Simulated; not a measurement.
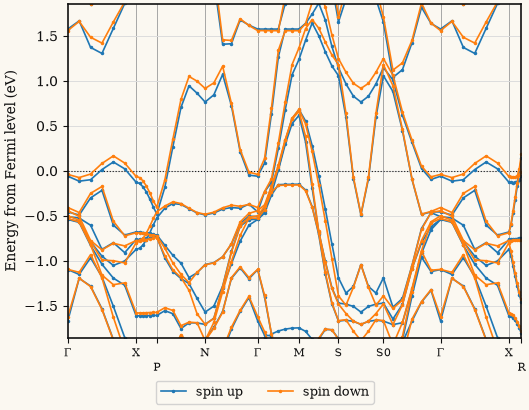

Band structure. Energies are counted from the Fermi level. The path runs straight from each named point to the next. The path has few k points, so lines between them are rough.

What lattice type does the k path imply?

A body-centred tetragonal lattice: the path Γ–X–P–N–Γ–M–S–S0–Γ–X–R runs through the special points of its Brillouin zone.

Structure: CeSi$_{2}$Ru$_{2}$, space group I4/mmm (No. 139), 5 atoms in the cell.

Computed with an electronic-structure code: DFT with r2SCAN, PAW plane waves, Ueff = 4.23 eV on Ce f, spin-polarised, 6×6×6 k mesh, 500 eV cutoff, Gaussian smearing of 0.021 eV.

Metal, semiconductor or insulator?

A metal: bands cross the Fermi level along this path.

The run may have settled in a state above the lowest, so this need not be the ground state.

Run time: the run behind this (5 atoms in its input) took 8.1 min of wall time on one thread (processor not recorded). The program was a development build.
